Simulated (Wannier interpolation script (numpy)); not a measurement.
# Spin Hall conductivity of Au as the cell is strained

Gold (Au) in the cubic space group Fm3̄m, a = 4.070 Å. The run is a PBE calculation with spin–orbit coupling in Quantum ESPRESSO; Wannier functions (6 × 6 × 6 k-points) carry it to the 132 × 132 × 132 points of the sum, with Fermi occupations at 300 K. σ^z_xy is the flow along x of spin along z, driven by a field along y. Values are in (ħ/e) S/cm and double in the other common unit, ħ/2e. The other runs scale all edges of this cell.

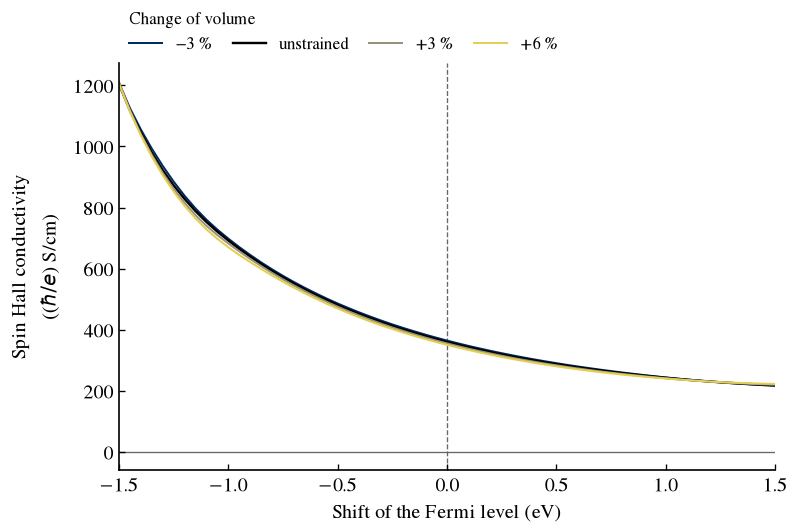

| change of volume | cell volume (Å³) | spin Hall conductivity σ^z_xy at the Fermi level ((ħ/e) S/cm) |
| --- | --- | --- |
| −3 % | 16.35 | 365 |
| unstrained | 16.85 | 360 |
| +3 % | 17.36 | 356 |
| +6 % | 17.87 | 351 |

At the Fermi level the spin Hall conductivity σ^z_xy stays within 351 to 365 (ħ/e) S/cm over the series. Each curve has its own Fermi level as zero. The curves nearly coincide. The sums over the strained cells run over 132 × 132 × 132 or 138 × 138 × 138 points. What impurities add to the effect isn't part of this sum.

Wall times in the study that this comes from, which may hold more runs than are used here (PBE, spin-orbit, Au, 1 atom, cutoff 884.4 eV), on shared hosts:

| program | run | k-mesh | hardware | runs | wall time |
| --- | --- | --- | --- | --- | --- |
| Quantum ESPRESSO's pw.x | SCF | 9×9×9 | 8 MPI ranks of AMD EPYC 7B13 (Zen 3) | 4 | 4.6 to 4.9 s each |
| Quantum ESPRESSO's pw.x | states at fixed density | 6×6×6 | 8 MPI ranks of AMD EPYC 7B13 (Zen 3) | 4 | 21 to 22 s each |
| Wannier interpolation script | sums over meshes up to 132×132×132 | 6×6×6 | 8 threads of AMD EPYC 7B13 (Zen 3) | 3 | 15 s each |
| Wannier interpolation script | sums over meshes up to 138×138×138 | 6×6×6 | 8 threads of AMD EPYC 7B13 (Zen 3) | 1 | 15 s |

Each time is that of one step. Some steps read the files of earlier runs, which need not all be listed here.
